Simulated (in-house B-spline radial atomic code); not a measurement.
# Ar: ionisation energy by several methods

How far do functionals differ on the ionisation energy of Ar? Each run solves Ar and then the next ion ([Ne] 3s2 3p5).

Method: non-relativistic, several functionals, spin-polarised; spherical all-electron atom at the radial basis limit. Code: in-house B-spline radial atomic code version 1.

## Step 1: The system

| Property | Result |
| --- | --- |
| element | argon (Z = 18) |
| charge | 0 |
| electrons | 18 |
| configuration | [Ne] 3s2 3p6 |
| nucleus | point |

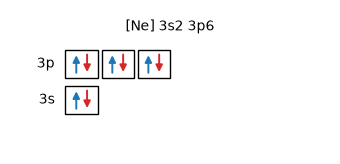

Occupation of the outer shells (arrows by Hund's rule).

Where spins are not typed, each open shell is filled with up spins first.

## Step 2: LDA (PW92)

Settings, as recorded:

```ini
Z = 18
electrons = 18.0
configuration = [Ne] 3s2 3p6
hamiltonian = nr
method = lda,pw
spin_polarised = True
```

## Step 3: RPBE, a GGA

Settings, as recorded:

```ini
Z = 18
electrons = 18.0
configuration = [Ne] 3s2 3p6
hamiltonian = nr
method = rpbe,pbe
spin_polarised = True
```

## Step 4: AM05, a GGA

Settings, as recorded:

```ini
Z = 18
electrons = 18.0
configuration = [Ne] 3s2 3p6
hamiltonian = nr
method = am05
spin_polarised = True
```

## Step 5: PBE, a GGA

Settings, as recorded:

```ini
Z = 18
electrons = 18.0
configuration = [Ne] 3s2 3p6
hamiltonian = nr
method = pbe,pbe
spin_polarised = True
```

## Step 6: OLYP, a GGA

Settings, as recorded:

```ini
Z = 18
electrons = 18.0
configuration = [Ne] 3s2 3p6
hamiltonian = nr
method = optx,lyp
spin_polarised = True
```

## Step 7: revTPSS, a meta-GGA

Settings, as recorded:

```ini
Z = 18
electrons = 18.0
configuration = [Ne] 3s2 3p6
hamiltonian = nr
method = revtpss,revtpss
spin_polarised = True
```

## Step 8: PBEsol, a GGA

Settings, as recorded:

```ini
Z = 18
electrons = 18.0
configuration = [Ne] 3s2 3p6
hamiltonian = nr
method = pbesol
spin_polarised = True
```

## Step 9: M06-L, a meta-GGA

Settings, as recorded:

```ini
Z = 18
electrons = 18.0
configuration = [Ne] 3s2 3p6
hamiltonian = nr
method = m06l
spin_polarised = True
```

The tabulated ionisation energy is 15.7596 ± 5e-07 eV (measured; NIST Atomic Spectra Database). What does each method give, and which comes nearest?

The runs gave:

| method | rung | total energy (hartree) | ΔSCF (eV) | −ε highest (eV) | ΔSCF less tabulated (eV) |
| --- | --- | --- | --- | --- | --- |
| LDA (PW92) | LDA | -525.9398 | 15.937 | 10.401 (3p up) | +0.177 |
| RPBE | GGA | -527.4980 | 15.784 | 10.259 (3p up) | +0.024 |
| AM05 | GGA | -526.0763 | 15.753 | 10.222 (3p up) | -0.006 |
| PBE | GGA | -527.3461 | 15.812 | 10.286 (3p up) | +0.052 |
| OLYP | GGA | -527.5848 | 15.768 | 10.242 (3p up) | +0.009 |
| PBEsol | GGA | -526.6066 | 15.773 | 10.249 (3p up) | +0.014 |
| revTPSS | meta-GGA | -527.3782 | 15.905 | 10.407 (3p up) | +0.145 |
| M06-L | meta-GGA | -527.5517 | 16.117 | 10.590 (3p up) | +0.358 |

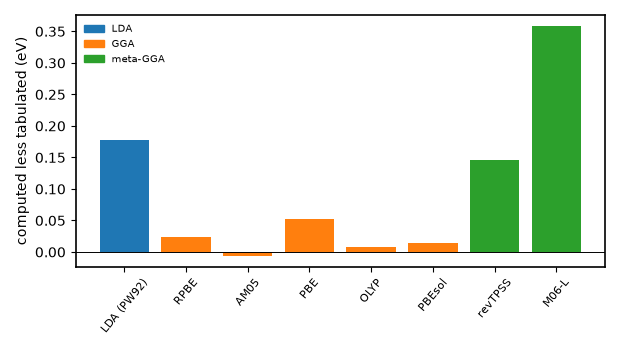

Error of each method against the tabulated value; one colour a rung.

Against the tabulated ionisation energy, 15.7596 ± 5e-07 eV (measured; NIST Atomic Spectra Database), the best here is AM05 (-0.006 eV) and the worst M06-L (+0.358 eV, or 2.3 %). Mean absolute error by rung (exchange-only levels left out): LDA 0.18 eV, GGA 0.02 eV, meta-GGA 0.25 eV. These runs lack relativity altogether, which can outweigh the gaps between the methods, so the nearest may be so by luck. PBE is off by +0.052 eV. Open shells are averaged (over orientations, and over spins where the run is restricted), while tables refer to the lowest levels. For the semilocal functionals minus the highest level recovers only 65 to 66 % of their own ΔSCF value, a mark of self-interaction.

**Sources of the measured values.**

From NIST Atomic Spectra Database: ionisation energy of Ar 15.7596 eV.

Time and hardware: 8 timed runs behind this took 0.11 to 0.23 s of wall time each (median 0.12 s), on one thread (processor not recorded).
